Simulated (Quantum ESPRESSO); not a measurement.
Run report: WS$_{2}$, relaxation of cell and atoms (part 1 of 2)

The run: relaxation of cell and atoms of WS$_{2}$ (P-6m2, 3 atoms in the cell). Method and program: Kohn-Sham DFT of a periodic cell, rev-vdW-DF2, PseudoDojo 0.4.1 SR PBE standard, no spin polarisation (Quantum ESPRESSO 7.5).

The structure derives from a Materials Project entry.

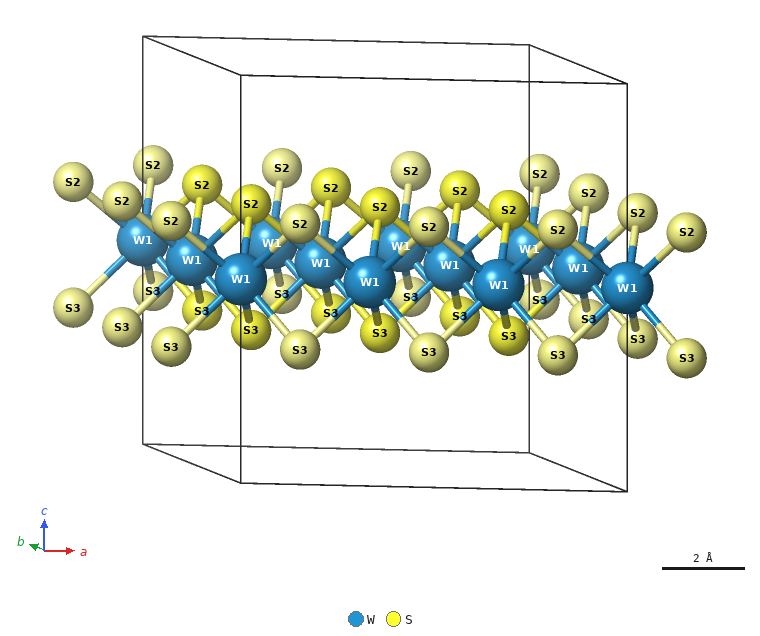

*The structure (ball-and-stick view of the 3 × 2 repeat of the cell, with the vacuum cut short, seen slightly off an axis; neighbours outside the cell are drawn fainter; atoms are numbered from 1 in the order of the input).*

Near neighbours in the crystal (not all of them lie inside the picture): W has 6 S at 2.41 Å; S has 3 W at 2.41 Å.

Input file
```
&CONTROL
  calculation = 'vc-relax'
  prefix = 'pwscf'
  outdir = './tmp'
  pseudo_dir = './pseudo'
  tprnfor = .true.
  tstress = .true.
  disk_io = 'low'
  nstep = 40
  forc_conv_thr = 0.0004
  etot_conv_thr = 1d-05
/
&SYSTEM
  ibrav = 0
  nat = 3
  ntyp = 2
  ecutwfc = 74
  nbnd = 20
  input_dft = 'vdw-df2-b86r'
  occupations = 'smearing'
  smearing = 'fd'
  degauss = 0.00367493
/
&ELECTRONS
  conv_thr = 6d-10
  electron_maxstep = 120
  mixing_beta = 0.5
/
&IONS
  ion_dynamics = 'bfgs'
/
&CELL
  cell_dynamics = 'bfgs'
  press = 0
  press_conv_thr = 0.3
/
ATOMIC_SPECIES
W    183.8400 W.upf
S     32.0600 S.upf
CELL_PARAMETERS angstrom
   3.1835163552    0.0000000000    0.0000000000
  -1.5917581776    2.7570060369    0.0000000000
   0.0000000000    0.0000000000   16.9505778900
ATOMIC_POSITIONS crystal
W      0.0000000000    0.0000000000    0.0000000000
S      0.3333333333    0.6666666667    0.0920005100
S      0.3333333333    0.6666666667    0.9079994900
K_POINTS automatic
7 7 1 0 0 0
```

Machine: 1 thread of Arm Neoverse V1, 24 GiB of memory available, shared host.

Run as:
```bash
OMP_NUM_THREADS=1 pw.x -in pw.in > pw.out
```

The program's output
```
This program is part of the open-source Quantum ESPRESSO suite
     for quantum simulation of materials; please cite
         "P. Giannozzi et al., J. Phys.:Condens. Matter 21 395502 (2009);
         "P. Giannozzi et al., J. Phys.:Condens. Matter 29 465901 (2017);
         "P. Giannozzi et al., J. Chem. Phys. 152 154105 (2020);
          URL
     in publications or presentations arising from this work. More details at

     IMPORTANT: XC functional enforced from input :
     Exchange-correlation= VDW-DF2-B86R
                           (   1   4  26   0   2   0   0)
     Any further DFT definition will be discarded
     Please, verify this is what you really want

     Message from routine setup:
     using ibrav=0 with symmetry is DISCOURAGED, use correct ibrav instead

     G-vector sticks info
     --------------------
     sticks:   dense  smooth     PW     G-vecs:    dense   smooth      PW
     Sum         745     745    211                86539    86539   13301

     Using Slab Decomposition

     bravais-lattice index     =            0
     lattice parameter (alat)  =       6.0160  a.u.
     unit-cell volume          =    1003.9820 (a.u.)^3
     number of atoms/cell      =            3
     number of atomic types    =            2
     number of electrons       =        26.00
     number of Kohn-Sham states=           20
     kinetic-energy cutoff     =      74.0000  Ry
     charge density cutoff     =     296.0000  Ry
     scf convergence threshold =      6.0E-10
     mixing beta               =       0.5000
     number of iterations used =            8  plain     mixing
     energy convergence thresh.=      1.0E-05
     force convergence thresh. =      4.0E-04
     press convergence thresh. =      3.0E-01
     Exchange-correlation= VDW-DF2-B86R
                           (   1   4  26   0   2   0   0)
     nstep                     =           40

     celldm(1)=   6.015974  celldm(2)=   0.000000  celldm(3)=   0.000000
     celldm(4)=   0.000000  celldm(5)=   0.000000  celldm(6)=   0.000000

     crystal axes: (cart. coord. in units of alat)
               a(1) = (   1.000000   0.000000   0.000000 )
               a(2) = (  -0.500000   0.866025   0.000000 )
               a(3) = (   0.000000   0.000000   5.324483 )

     reciprocal axes: (cart. coord. in units 2 pi/alat)
               b(1) = (  1.000000  0.577350 -0.000000 )
               b(2) = (  0.000000  1.154701  0.000000 )
               b(3) = (  0.000000 -0.000000  0.187812 )

     PseudoPot. # 1 for W  read from file:
     W.upf
     Pseudo is Norm-conserving + core correction, Zval = 14.0
     Generated using ONCVPSP code by D. R. Hamann
     Using radial grid of 1396 points,  8 beta functions with:
                l(1) =   0
                l(2) =   0
                l(3) =   1
                l(4) =   1
                l(5) =   2
                l(6) =   2
                l(7) =   3
                l(8) =   3

     PseudoPot. # 2 for S  read from file:
     S.upf
     Pseudo is Norm-conserving + core correction, Zval =  6.0
     Generated using ONCVPSP code by D. R. Hamann
     Using radial grid of 1146 points,  6 beta functions with:
                l(1) =   0
                l(2) =   0
                l(3) =   1
                l(4) =   1
                l(5) =   2
                l(6) =   2

     atomic species   valence    mass     pseudopotential
     W                14.00   183.84000     W ( 1.00)
     S                 6.00    32.06000     S ( 1.00)

     12 Sym. Ops. (no inversion) found

   Cartesian axes

     site n.     atom                  positions (alat units)
         1        W      tau(   1) = (   0.0000000   0.0000000   0.0000000  )
         2        S      tau(   2) = (  -0.0000000   0.5773503   0.4898551  )
         3        S      tau(   3) = (  -0.0000000   0.5773503   4.8346276  )

     number of k points=     8  Fermi-Dirac smearing, width (Ry)=  0.0037
                       cart. coord. in units 2pi/alat
        k(    1) = (   0.0000000   0.0000000   0.0000000), wk =   0.0408163
        k(    2) = (   0.0000000   0.1649572   0.0000000), wk =   0.2448980
        k(    3) = (   0.0000000   0.3299144   0.0000000), wk =   0.2448980
        k(    4) = (   0.0000000   0.4948717   0.0000000), wk =   0.2448980
        k(    5) = (   0.1428571   0.2474358   0.0000000), wk =   0.2448980
        k(    6) = (   0.1428571   0.4123930   0.0000000), wk =   0.4897959
        k(    7) = (   0.1428571   0.5773503   0.0000000), wk =   0.2448980
        k(    8) = (   0.2857143   0.4948717   0.0000000), wk =   0.2448980

     Dense  grid:    86539 G-vectors     FFT dimensions: (  36,  36, 180)

     Initial potential from superposition of free atoms

     starting charge      25.9994, renormalised to      26.0000

     negative rho (up, down):  1.929E-05 0.000E+00

     %%%%%%%%%%%%%%%%%%%%%%%%%%%%%%%%%%%%%%%%%%%%%%%%%%%%%%%%%%%%%%%%%%%%%%%%
     %                                                                      %
     % You are using vdW-DF, which was implemented by the Thonhauser group. %
     % Please cite the following two papers that made this development      %
     % possible and the two reviews that describe the various versions:     %
     %                                                                      %
     %   T. Thonhauser et al., PRL 115, 136402 (2015).                      %
     %   T. Thonhauser et al., PRB 76, 125112 (2007).                       %
     %   K. Berland et al., Rep. Prog. Phys. 78, 066501 (2015).             %
     %   D.C. Langreth et al., J. Phys.: Condens. Matter 21, 084203 (2009). %
     %                                                                      %
     % If you are calculating stress with vdW-DF, please also cite:         %
     %                                                                      %
     %   R. Sabatini et al., J. Phys.: Condens. Matter 24, 424209 (2012).   %
     %                                                                      %
     %%%%%%%%%%%%%%%%%%%%%%%%%%%%%%%%%%%%%%%%%%%%%%%%%%%%%%%%%%%%%%%%%%%%%%%%

     %%%%%%%%%%%%%%%%%%%%%%%%%%%%%%%%%%%%%%%%%%%%%%%%%%%%%%%%%%%%%%%%%%%%%%%%
     %                                                                      %
     %  vdW-DF NEWS:                                                        %
     %                                                                      %
     %  * vdW-DF3 is now available. DOI: 10.1021/acs.jctc.0c00471           %
     %    use with input_dft = 'vdW-DF3-opt1' or 'vdW-DF3-opt2'             %
     %                                                                      %
     %  * Unscreened and range-separated hybrid vdW-DF-cx functionals       %
     %    DOI: 10.1063/1.4986522 and 10.1088/1361-648X/ac2ad2               %
     %    use with input_dft = 'vdW-DF-cx0'    and 'vdW-DF-ahcx'            %
     %  * Unscreened and range-separated hybrid vdW-DF2-b86r functionals    %
     %    DOI: 10.1063/1.4986522 and DOI: 10.1103/PhysRevX.12.041003        %
     %    use with input_dft = 'vdW-DF2-br0' and 'vdW-DF2-ahbr'             %
     %                                                                      %
     %%%%%%%%%%%%%%%%%%%%%%%%%%%%%%%%%%%%%%%%%%%%%%%%%%%%%%%%%%%%%%%%%%%%%%%%

     Starting wfcs are   18 randomized atomic wfcs +    2 random wfcs

     Self-consistent Calculation

     iteration #  1     ecut=    74.00 Ry     beta= 0.50
     Davidson diagonalization with overlap
     ethr =  1.00E-02,  avg # of iterations =  6.6

     Threshold (ethr) on eigenvalues was too large:
     Diagonalizing with lowered threshold

     Davidson diagonalization with overlap
     ethr =  2.97E-04,  avg # of iterations =  4.8

     negative rho (up, down):  7.571E-06 0.000E+00

     total energy              =    -196.11945001 Ry
     estimated scf accuracy    <       0.08895779 Ry

     iteration #  2     ecut=    74.00 Ry     beta= 0.50
     Davidson diagonalization with overlap
     ethr =  3.42E-04,  avg # of iterations =  3.4

     negative rho (up, down):  3.273E-06 0.000E+00

     total energy              =    -196.13224185 Ry
     estimated scf accuracy    <       0.01379989 Ry

     iteration #  3     ecut=    74.00 Ry     beta= 0.50
     Davidson diagonalization with overlap
     ethr =  5.31E-05,  avg # of iterations =  6.8

     negative rho (up, down):  1.837E-06 0.000E+00

     total energy              =    -196.13350502 Ry
     estimated scf accuracy    <       0.02024933 Ry

     iteration #  4     ecut=    74.00 Ry     beta= 0.50
     Davidson diagonalization with overlap
     ethr =  5.31E-05,  avg # of iterations =  2.6

     negative rho (up, down):  3.383E-08 0.000E+00

     total energy              =    -196.13657248 Ry
     estimated scf accuracy    <       0.00078128 Ry

     iteration #  5     ecut=    74.00 Ry     beta= 0.50
     Davidson diagonalization with overlap
     ethr =  3.00E-06,  avg # of iterations =  6.2

     total energy              =    -196.13663669 Ry
     estimated scf accuracy    <       0.00005018 Ry

     iteration #  6     ecut=    74.00 Ry     beta= 0.50
     Davidson diagonalization with overlap
     ethr =  1.93E-07,  avg # of iterations =  2.6

     total energy              =    -196.13664894 Ry
     estimated scf accuracy    <       0.00000242 Ry

     iteration #  7     ecut=    74.00 Ry     beta= 0.50
     Davidson diagonalization with overlap
     ethr =  9.32E-09,  avg # of iterations =  3.9

     total energy              =    -196.13664993 Ry
     estimated scf accuracy    <       0.00000035 Ry

     iteration #  8     ecut=    74.00 Ry     beta= 0.50
     Davidson diagonalization with overlap
     ethr =  1.33E-09,  avg # of iterations =  2.0

     total energy              =    -196.13665003 Ry
     estimated scf accuracy    <       0.00000002 Ry

     iteration #  9     ecut=    74.00 Ry     beta= 0.50
     Davidson diagonalization with overlap
     ethr =  7.55E-11,  avg # of iterations =  3.6

     total energy              =    -196.13665003 Ry
     estimated scf accuracy    <          7.2E-10 Ry

     iteration # 10     ecut=    74.00 Ry     beta= 0.50
     Davidson diagonalization with overlap
     ethr =  2.77E-12,  avg # of iterations =  4.0

     End of self-consistent calculation

          k = 0.0000 0.0000 0.0000 ( 10809 PWs)   bands (ev):

   -73.7796 -38.0687 -37.9152 -37.9152 -14.6163 -12.9474  -6.1825  -2.7721
    -2.7721  -1.9468  -1.5258  -1.5258   0.1024   3.0295   3.0295   3.2049
     3.2049   4.9652   5.3995   5.7241

          k = 0.0000 0.1650 0.0000 ( 10808 PWs)   bands (ev):

   -73.7764 -38.0570 -37.9795 -37.9302 -14.2885 -12.8321  -5.7999  -3.5245
    -2.8406  -2.4517  -1.9885  -1.2128  -0.1115   2.5912   2.8929   2.9406
     3.5839   5.5834   5.7955   6.7849

          k = 0.0000 0.3299 0.0000 ( 10776 PWs)   bands (ev):

   -73.7693 -38.1215 -38.0308 -37.9636 -13.4602 -12.5459  -5.3729  -4.4101
    -3.9955  -2.7609  -1.7275  -1.5869  -0.9075   2.5359   2.6612   3.4916
     4.4362   6.5210   6.8108   7.5422

          k = 0.0000 0.4949 0.0000 ( 10814 PWs)   bands (ev):

   -73.7636 -38.2329 -38.0096 -37.9903 -12.6437 -12.2803  -6.1704  -4.8358
    -4.2388  -3.2406  -1.9051  -1.2046  -0.8965   2.8571   3.1823   4.1206
     4.8481   5.6690   7.6197   7.6909

          k = 0.1429 0.2474 0.0000 ( 10790 PWs)   bands (ev):
```

Timing: the rev-vdW-DF2 cell relaxation behind this (3 atoms in its input) took 5.9 min on one thread of Arm Neoverse V1. The machine was shared with other jobs.
